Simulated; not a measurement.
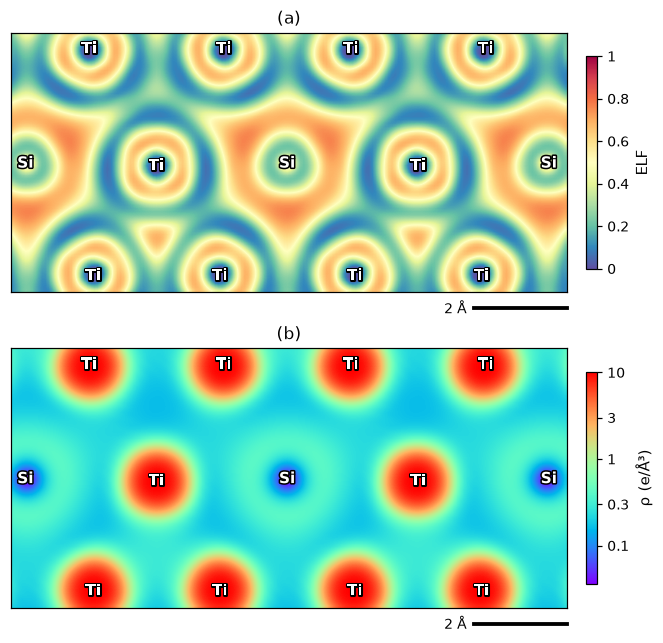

Figure 1: Ti3Si. (a) ELF; (b) valence charge density (pseudo) on the (001) plane of the conventional cell.

Space group P6₃/mmc; a structure from a database of computed crystals, not necessarily the ambient phase; computed without spin polarisation.

All numbers below come from DFT r2SCAN, scalar-relativistic, plane waves, PAW.

Question: Interpret the plot.

Answer: Atoms in the plane: Ti and Si. Ti–Ti (2.73 Å): the density is about 0.24 e/Å³ at the midpoint; the ELF is about 0.25 at the midpoint (no shared electron pair shows on this line). Ti–Si (2.82 Å): the density is about 0.23 e/Å³ at the midpoint; the ELF peaks at about 0.70 in the valence shell of Si, 1.0 Å from its nucleus, and is about 0.40 at the midpoint. Ti–Ti (2.90 Å): ρ is about 0.2 e/Å³ halfway; the ELF is about 0.25 at the midpoint; no shared electron pair shows on this line. Between the atoms the lowest density in this plane is 0.16 e/Å³. The features right at Ti lie inside the PAW spheres, where the map follows smoothed inner orbitals and isn't to be read closely.

The r2SCAN relaxation behind this (8 atoms in its input) took 26 s of wall time on 2 threads of AMD EPYC 7R43 (Zen 3), with a peak memory of 0.98 GiB. The command was `dft run input.yaml --threads 2 --pin off --max-ram 5120MiB --backend cpu --events-out ev --progress --plain --runs-dir out`. The host was shared, so the time is rough. The program was a development build.
